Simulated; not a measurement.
# GdSn3: parallel and opposed starts, part 2 of 2

Wanted: the moments of GdSn3 and the energy of each order that was tried.

Plane-wave spin-polarised DFT; first run at PBEsol with U = 6 eV on Gd f; each input names its own settings.

So far, largest site moment (μB): step 2 (start 1: ferro +) 7.12; step 3 (order 2, typed as antiferro q=(1/2,1/2,1/2) +−) 7.14.

In doubt: couplings from runs with rigid moments are approximate, which bears on exchange couplings and what follows from them.

### Step 4. Run 3 (antiferro q=(0,0,1/2) +−)

Level of this step: PBEsol with U = 6 eV on Gd f; plane-wave spin-polarised DFT, collinear, default PAW files, self-consistent single point.

The density is converged from the given moments; the state reached depends on that start.

The cell is doubled to 8 atoms to hold this order.

This run holds the same structure in another cell (a 9.340 → 4.670 Å, b 6.604 → 4.670 Å, c 6.604 → 9.340 Å, α 60.0 → 90.0°, β 45.0 → 90.0°, γ 45.0 → 90.0°).

input.yaml reads:

```yaml
crystal:
  lattice:
    - [4.67, 0.0, 0.0]
    - [0.0, 4.67, 0.0]
    - [0.0, 0.0, 9.34]
  atoms:
    - { symbol: Gd, position: [0.0, 0.0, 0.0], spin: 7.0 }
    - { symbol: Gd, position: [0.0, 0.0, 0.5], spin: -7.0 }
    - { symbol: Sn, position: [0.0, 0.5, 0.25] }
    - { symbol: Sn, position: [0.0, 0.5, 0.75] }
    - { symbol: Sn, position: [0.5, 0.0, 0.25] }
    - { symbol: Sn, position: [0.5, 0.0, 0.75] }
    - { symbol: Sn, position: [0.5, 0.5, 0.0] }
    - { symbol: Sn, position: [0.5, 0.5, 0.5] }
magnetization:
  spin_polarized: true
kpoints:
  mp_grid: { grid: [8, 8, 4] }
hamiltonian:
  xc: pbesol
  hubbard:
    sites: [{ species: Gd, l: f, u_eff: 6.0 }]
    projectors: ortho-atomic
scf:
  occupations: { method: fermi_dirac, width: 0.1 }
  lower_state_search: "off"
checkpoint:
  write: ground.run
  compress: false
  write_wavefunctions: false
  write_every: 100000
```

The run is started by

```
$ dft run input.yaml --threads 4 --pin off --max-ram 8192MiB --backend cpu --events-out ev --progress --plain --runs-dir out
```

Numbers of over 12 decimals in the logs are rounded to 6 here.

Log:

```text
[...]
Crystal: 8 atoms, lattice volume = 203.695 Å³
Basis set: ecut = 420 eV, 3919 PW (Γ)
Bands: 81, of which v1, the nominal top of the filled ones, is band 60 counted from 1 (59 counted from 0)
Symmetry: 16 space group operations
[...]
k-points: 45 of 256
[...]
Starting moments: Σ|m| = 14 μB on 2 of 8 sites
[...]
Free energy (F): -54158.486993 eV
[...]
Internal energy: -54158.350453 eV  (E = F + TS)
E sigma→0 (E₀):  -54158.418723 eV
Entropy (-TS):   -0.136541 eV (-17.068 meV/atom)
Fermi energy:    13.115941 eV
[...]
Occupation matrices written to <dir>
[key lines of the parts left out:]
SCF converged after 15 iterations
Magnetization: 0.0000 μB (60.0000 up, 60.0000 down)
```

Elapsed: 17 s, on 4 threads of Arm Neoverse V1, shared host; peak memory 1.5 GiB.

Site moment by atom:

```
atom  site moment (μB)
 Gd1              7.16
 Gd2             -7.16
 Sn3              0.00
 Sn4              0.00
 Sn5              0.00
 Sn6              0.00
 Sn7             -0.01
 Sn8              0.01
```

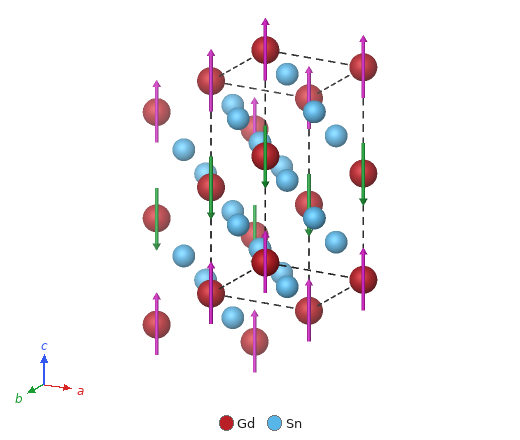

Site moment as arrows, the longest 7.16 μB. Up and down stand for the sign. Arrows give size and sign along the axis of quantisation, drawn up and down the page. The two directions have two colours. 1×2×1 cells are drawn. Some periodic images of atoms are drawn too.

The run ends antiferromagnetic, with moments up to 7.16 μB, 3.25 meV an atom below the first run in free energy.

### Step 5. Order 4, typed as antiferro q=(0,1/2,1/2) +−

The cell is doubled to 8 atoms to hold this order.

This run holds the same structure in another cell (b 4.670 → 9.340 Å, c 9.340 → 6.604 Å, α 90.0 → 45.0°).

input.yaml, the sections that differ from step 4:

```yaml
crystal:
  lattice:
    - [4.67, 0.0, 0.0]
    - [0.0, 9.34, 0.0]
    - [0.0, 4.67, 4.67]
  atoms:
    - { symbol: Gd, position: [0.0, 0.0, 0.0], spin: 7.0 }
    - { symbol: Gd, position: [0.0, 0.5, 0.0], spin: -7.0 }
    - { symbol: Sn, position: [0.0, 0.0, 0.5] }
    - { symbol: Sn, position: [0.0, 0.5, 0.5] }
    - { symbol: Sn, position: [0.5, 0.75, 0.5] }
    - { symbol: Sn, position: [0.5, 0.25, 0.5] }
    - { symbol: Sn, position: [0.5, 0.25, 0.0] }
    - { symbol: Sn, position: [0.5, 0.75, 0.0] }
kpoints:
  mp_grid: { grid: [8, 4, 8] }
# magnetization, hamiltonian, scf, checkpoint: as in step 4
```

Log:

```text
[...]
Crystal: 8 atoms, lattice volume = 203.695 Å³
Basis set: ecut = 420 eV, 3935 PW (Γ)
Bands: 81, of which v1, the nominal top of the filled ones, is band 60 counted from 1 (59 counted from 0)
Symmetry: 16 space group operations
[...]
k-points: 45 of 256
[...]
Starting moments: Σ|m| = 14 μB on 2 of 8 sites
[...]
Free energy (F): -54158.478431 eV
[...]
Internal energy: -54158.339399 eV  (E = F + TS)
E sigma→0 (E₀):  -54158.408915 eV
Entropy (-TS):   -0.139031 eV (-17.379 meV/atom)
Fermi energy:    13.112383 eV
[...]
Occupation matrices written to <dir>
[key lines of the parts left out:]
SCF converged after 15 iterations
Magnetization: 0.0000 μB (60.0000 up, 60.0000 down)
```

Wall time 25 s (4 threads); peak memory 1.6 GiB.

The run ends antiferromagnetic, with moments up to 7.15 μB, 2.18 meV an atom below the first run in free energy.

### Step 6. Energies of the orders

Lowest of the starts tried; no proof of the ground state. Ranking, by row:

```
                 typed order        final state  order kept  energy over the lowest (meV an atom)  energy (meV a magnetic atom)  largest moment (μB)  net moment (μB a cell)  atoms
    antiferro q=(0,0,1/2) +-  antiferromagnetic         yes                                     0                             0                7.162                       0      8
  antiferro q=(0,1/2,1/2) +-  antiferromagnetic         yes                                  1.07                         4.281                7.148                       0      8
antiferro q=(1/2,1/2,1/2) +-  antiferromagnetic         yes                                 1.832                         7.329                7.141                       0      8
                     ferro +      ferromagnetic         yes                                 3.254                         13.02                7.117                   7.154      4
```

### Step 7. Against a Heisenberg model

Couplings from a run on the lowest state (rigid moments), the nearest shells, then any above a tenth of the largest J:

```
 pair  distance (Å)  mean J (meV)  range within the shell (meV)
Gd–Gd          4.67       -0.0854                         0.059
Gd–Gd          6.60        -0.530                         0.037
Gd–Gd          8.09        -0.302                             0
Gd–Gd          9.34       -0.0356                        0.0058
```

With E = −Σ J e·e over ordered pairs, summed pair by pair out to 10.44 Å, the orders cost (meV a magnetic atom):

```
                 typed order  self-consistent  from the couplings
    antiferro q=(0,0,1/2) +-              0.0                 0.0
  antiferro q=(0,1/2,1/2) +-              4.3                 4.5
antiferro q=(1/2,1/2,1/2) +-              7.3                 7.5
                     ferro +             13.0                14.3
```

### Step 8. Outcome

| Quantity | Value |
| --- | --- |
| lowest state found | antiferromagnetic (typed antiferro q=(0,0,1/2) +−) |
| largest site moment in that state | 7.16 μB |
| net moment a cell in that state | 0 μB |
| next state | antiferromagnetic, 4.28 meV a magnetic atom higher |

**Reading.** Of the runs that finished, the antiferromagnetic state from the start «antiferro q=(0,0,1/2) +−» lies lowest, with moments up to 7.16 μB, 4.3 meV a magnetic atom below the next, another antiferromagnetic state. The moments on Gd change by no more than 1 % between the orders, so they keep their size. A coupling run on the lowest state with moments reads a negative rotation (-1.3 meV a cell at q = (0.00, 0.12, 0.00) of its cell, a point of a coarse mesh), so another order, collinear or not, may lie lower; for orders in the ranking the self-consistent energies outweigh this reading. The couplings rank the orders as the self-consistent runs do; the largest miss is 1.30 meV, on an order at 13.0 meV.

To bear in mind: Only free energies at a smearing of 0.1 eV are compared; with states at the Fermi level the differences shift at zero width. Only 4 distinct collinear end states were compared; further patterns, canted and longer-period orders are not in the ranking. The cell is a database entry; whether it is the phase that this substance takes at low temperature was not checked, so the results belong to this structure alone. The program's own search for lower states was off in the run that this rests on. The 4f shell is half filled, so it carries no orbital moment to first order.

[Logs and program files are shortened in this print: banners, set-up blocks, solver, clock and traceback lines can be left out without a mark of their own.]

[Logs are printed without paths, hosts, clocks, repeated set-up lines and the standing remarks that a program may print on its own settings, such as how far it seeks lower states.]

[Hosts, paths, dates, database ids (printed as entryN), source tags and the programs' standing remarks are cut or masked in the printed files.]

[Where a cell is said to come from a database of computed structures, the database is the Materials Project.]
